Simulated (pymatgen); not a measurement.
# Simulated neutron powder pattern of YMn₄Al₈

YMn₄Al₈ (space group I4/mmm, No. 139), a = 8.822 Å and c = 5.208 Å (computed by DFT). What is shown is a simulation from the crystal structure: neutrons of 1 Å, from 1° to 40°, kinematic theory, the atoms at rest. Only the 25 strongest lines are included.

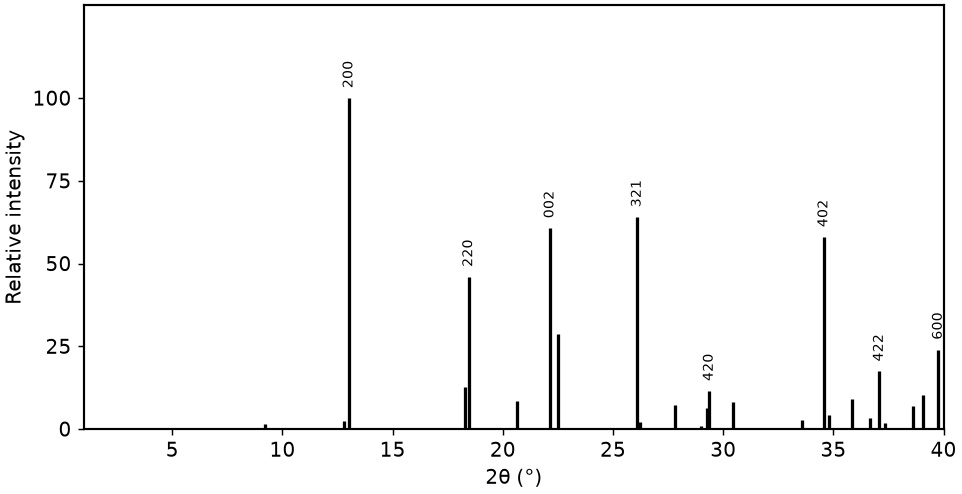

The highest line, (200), stands at 2θ = 13.02° (d = 4.411 Å). The next strongest, (321) at 26.10°, reaches 64 % of it. Seven lines reach a fifth of the strongest: (200), (220), (002), (301), (321), (402) and (600). Towards low angles the pattern ends with (110) at 9.20°, from planes 6.238 Å apart.

The nine strongest lines:

| 2θ (°) | d (Å) | hkl | planes | relative intensity |
| --- | --- | --- | --- | --- |
| 13.02 | 4.411 | 200 | 4 | 100 |
| 18.30 | 3.145 | 211 | 16 | 13 |
| 18.45 | 3.119 | 220 | 4 | 46 |
| 22.14 | 2.604 | 002 | 2 | 61 |
| 22.52 | 2.561 | 301 | 8 | 29 |
| 26.10 | 2.214 | 321 | 16 | 64 |
| 34.57 | 1.683 | 402 | 8 | 58 |
| 37.08 | 1.572 | 422 | 16 | 17 |
| 39.76 | 1.470 | 600 | 4 | 24 |

The run (pymatgen, neutron powder pattern, YMn4Al8) took 2 s on 1 thread of Intel Xeon 6975P-C (Granite Rapids), shared host.
